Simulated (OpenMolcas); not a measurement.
## Multiconfigurational calculation for V³⁺

V³⁺, among 6 point charges of −2.2 e at 2.28 Å, octahedron (Oh), whose field is part of the energies. Computed at this level: state-averaged SS-CASPT2, IPEA shift 0.25, imaginary shift 0.1 hartree, closed shells 3s 3p correlated, active space 2 electrons in the shell 3d, basis ANO-RCC-VDZP, DKH2 scalar Hamiltonian, spin-orbit coupling by RASSI with atomic mean-field integrals (OpenMolcas).

## Input
```
&GATEWAY
Coord
1

V 0.0 0.0 0.0
Basis=ANO-RCC-VDZP
Group=XYZ
NoMove
AngMom=0.0 0.0 0.0
AMFI
XField
3 Angstrom 0
2.280000 0.000000 0.000000 -2.200000
0.000000 2.280000 0.000000 -2.200000
0.000000 0.000000 2.280000 -2.200000
&SEWARD
&RASSCF
FileOrb=start.orb
Symmetry=1
Spin=3
nActEl=2 0 0
Inactive=3 6
Ras2=5 0
CIRoot=10 10 1
SDav=10
CIMx=300
Iter=120 100
PrWF=0.3
OrbListing=Nothing
MaxOrb=0
>>> COPY $Project.JobIph JOB001
&RASSCF
FileOrb=start.orb
Symmetry=1
Spin=1
nActEl=2 0 0
Inactive=3 6
Ras2=5 0
CIRoot=15 15 1
SDav=15
CIMx=300
Iter=120 100
PrWF=0.3
OrbListing=Nothing
MaxOrb=0
>>> COPY $Project.JobIph JOB002
&RASSI
NrOfJobIphs=2 10 15
1 2 3 4 5 6 7 8 9 10
1 2 3 4 5 6 7 8 9 10 11 12 13 14 15
IphNames
JOB001
JOB002
EJob
SpinOrbit
DIPRint=1.0
SOCoupling=1000.0
Subsets=2
Property=9
'ANGMOM' 1 'ANGMOM' 2 'ANGMOM' 3 'MLTPL  1' 1 'MLTPL  1' 2 'MLTPL  1' 3
'AMFI' 1 'AMFI' 2 'AMFI' 3
SOProperty=3
'ANGMOM' 1 'ANGMOM' 2 'ANGMOM' 3
>>> COPY JOB001 $Project.JobIph
&CASPT2
Multistate=10 1 2 3 4 5 6 7 8 9 10
NoMult
Frozen=2 3
IPEA=0.25
Imaginary=0.1
MaxIter=60
WThr=0.0 0.3 0.05
PrWF=0.5
NoMix
>>> COPY JOB002 $Project.JobIph
&CASPT2
Multistate=15 1 2 3 4 5 6 7 8 9 10 11 12 13 14 15
NoMult
Frozen=2 3
IPEA=0.25
Imaginary=0.1
MaxIter=60
WThr=0.0 0.3 0.05
PrWF=0.5
NoMix
```

The file start.orb holds starting orbitals from an earlier step. A driver script formed the levels outside the program, from RASSI's spin-orbit matrix and the CASPT2 energies (for multi-state variants, the effective Hamiltonian), averaged over the components of each term or state. The log and the time are those of the CASPT2 step.

Hardware: 1 thread of Arm Neoverse V1, 24 GiB of memory available, shared host.

Run as:
```bash
OMP_NUM_THREADS=1 MOLCAS_MEM=1689 MOLCAS_PROJECT=a pymolcas a.inp > a.log  # once for each step of the input, in one work folder
```

## Log (extracts)
```
--- CASPT2 ---
Orbital specifications:
      -----------------------

      Symmetry species                           1   2
                                                ag  au
      Frozen orbitals                            2   3
      Inactive orbitals                          1   3
      Active orbitals                            5   0
      Secondary orbitals                         7  13
      Deleted orbitals                           0   0
      Number of basis functions                 15  19
Type of calculation                        SS-CASPT2
      Fock operator                              state-specific
      IPEA shift                                 0.25
      Real shift                                 0.00
      Imaginary shift                            0.10
      The input orbitals will be transformed to quasi-canonical
Reference energy:        -955.5805613190
      E2 (Non-variational):      -0.2107220646
      Shift correction:          -0.0000847855
      E2 (Variational):          -0.2108068501
      Total energy:            -955.7913681691
      Residual norm:              0.0000003269
      Reference weight:           0.96192
      Contributions to the CASPT2 correlation energy
      Active & Virtual Only:         -0.0037854817
      One Inactive Excited:          -0.0716622797
      Two Inactive Excited:          -0.1352743033
Reference energy:        -955.5805613190
      E2 (Non-variational):      -0.2107366536
      Shift correction:          -0.0000847355
      E2 (Variational):          -0.2108213891
      Total energy:            -955.7913827081
      Residual norm:              0.0000003274
      Reference weight:           0.96192
      Contributions to the CASPT2 correlation energy
      Active & Virtual Only:         -0.0037807160
      One Inactive Excited:          -0.0716931339
      Two Inactive Excited:          -0.1352628037
::    CASPT2 Root  1     Total energy:   -955.79136817
::    CASPT2 Root  2     Total energy:   -955.79138271
::    CASPT2 Root  3     Total energy:   -955.79138600
::    CASPT2 Root  4     Total energy:   -955.77932954
::    CASPT2 Root  5     Total energy:   -955.77867139
::    CASPT2 Root  6     Total energy:   -955.77732435
::    CASPT2 Root  7     Total energy:   -955.75940649
::    CASPT2 Root  8     Total energy:   -955.71820949
::    CASPT2 Root  9     Total energy:   -955.71820951
::    CASPT2 Root 10     Total energy:   -955.71753645
--- CASPT2 ---
Orbital specifications:
      -----------------------

      Symmetry species                           1   2
                                                ag  au
      Frozen orbitals                            2   3
      Inactive orbitals                          1   3
      Active orbitals                            5   0
      Secondary orbitals                         7  13
      Deleted orbitals                           0   0
      Number of basis functions                 15  19
Type of calculation                        SS-CASPT2
      Fock operator                              state-specific
      IPEA shift                                 0.25
      Real shift                                 0.00
      Imaginary shift                            0.10
      The input orbitals will be transformed to quasi-canonical
Reference energy:        -955.5146811965
      E2 (Non-variational):      -0.2225561812
      Shift correction:          -0.0001132969
      E2 (Variational):          -0.2226694780
      Total energy:            -955.7373506746
      Residual norm:              0.0000004357
      Reference weight:           0.95772
      Contributions to the CASPT2 correlation energy
      Active & Virtual Only:         -0.0088132819
      One Inactive Excited:          -0.0715933641
      Two Inactive Excited:          -0.1421495352
Reference energy:        -955.5146811965
      E2 (Non-variational):      -0.2226289605
      Shift correction:          -0.0001135345
      E2 (Variational):          -0.2227424951
      Total energy:            -955.7374236916
      Residual norm:              0.0000004028
      Reference weight:           0.95767
      Contributions to the CASPT2 correlation energy
      Active & Virtual Only:         -0.0088364785
      One Inactive Excited:          -0.0716287496
      Two Inactive Excited:          -0.1421637324
::    CASPT2 Root  1     Total energy:   -955.73735067
::    CASPT2 Root  2     Total energy:   -955.73742369
::    CASPT2 Root  3     Total energy:   -955.73726760
::    CASPT2 Root  4     Total energy:   -955.73197160
::    CASPT2 Root  5     Total energy:   -955.73191301
::    CASPT2 Root  6     Total energy:   -955.69960367
::    CASPT2 Root  7     Total energy:   -955.69960192
::    CASPT2 Root  8     Total energy:   -955.69969236
::    CASPT2 Root  9     Total energy:   -955.68837046
::    CASPT2 Root 10     Total energy:   -955.68957983
::    CASPT2 Root 11     Total energy:   -955.68988246
::    CASPT2 Root 12     Total energy:   -955.69129143
::    CASPT2 Root 13     Total energy:   -955.68421130
::    CASPT2 Root 14     Total energy:   -955.68414359
::    CASPT2 Root 15     Total energy:   -955.57531576
```

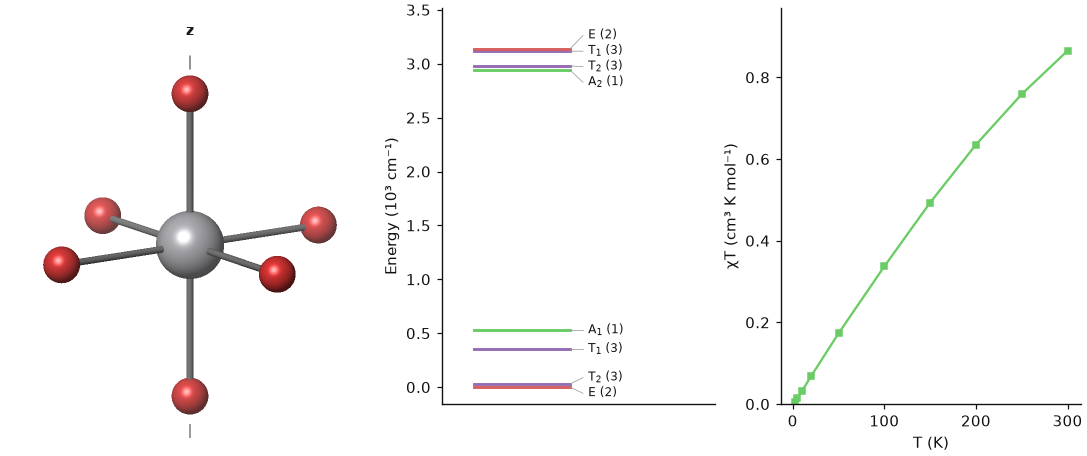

Figure 1. V³⁺ (3d²) among 6 point charges of −2.2 e at 2.28 Å, arranged as: octahedron (Oh), with its levels and susceptibility. Labels give the representation in O, Td, D4 or D3 as the site allows (double group for half-integer spin) where it could be assigned and, in brackets, the degeneracy; spin-free states, where drawn, share the zero of the spin-orbit levels. Powder susceptibility by Van Vleck's formula. The ground level is E, doubly degenerate, 100 % from states of spin multiplicity 3. Its principal g values are all close to zero. The next level lies at 30 cm⁻¹ (T₂). χT is 0.00616 cm³ K mol⁻¹ at 2 K and 0.865 at 300 K, an effective moment of 2.63 μB.

## Summary

| quantity | value |
| --- | --- |
| outcome | converged; degenerate states are split by up to 440 cm⁻¹ |
| energy of the lowest spin-free term | −955.79138 hartree |
| energy of the lowest spin-orbit level | −955.79233 hartree |
| CASPT2 correlation energy | −0.2108 hartree |
| largest spread among components of a term | 440.1 cm⁻¹ |
| lowest reference weight | 0.948 |
| wall time | 1.9 s |

## Remarks

The components of ³T2, which symmetry makes degenerate, are split by 440 cm⁻¹ in CASPT2, and those of 2 more by over 50 cm⁻¹. This is an artefact; the levels of such states rest on averages and are uncertain by about as much. Limits: point charges lack covalency, field too small at true ligand charges.
